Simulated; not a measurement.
# Magnetic order in a calculation of KFeS₂

KFeS₂ in the monoclinic space group C2/c. Collinear spins, r²SCAN+U. Red arrows stand for moments up, blue ones for moments down; the arrows' direction in space is only a way to draw them. Other atoms are drawn small. Thin lines mark a cell that repeats in the calculation.

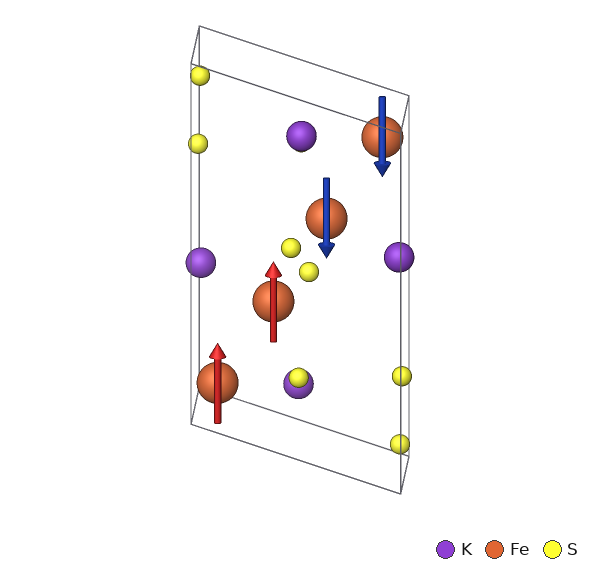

The Fe atoms carry 3.56 μB each, as the program attributes them to the atoms. Weaker moments, up to 0.25 μB on S, have no arrow. Counted once each, as many moments point up as down, so the order is antiferromagnetic. Seen from any one Fe atom, of the 2 Fe at 2.70 Å, 1 is parallel and 1 antiparallel; both Fe at 5.39 Å are antiparallel; of the 2 Fe at 6.51 Å, 1 is parallel and 1 antiparallel. One run doesn't tell whether another order has a lower energy.

Cost of the run (SCF, r2SCAN+U, spin-polarised, KFeS2, 16 atoms, k-mesh 6×6×3, cutoff 500 eV): 2.1 min of wall time on 4 threads of Arm Neoverse V2, shared host.
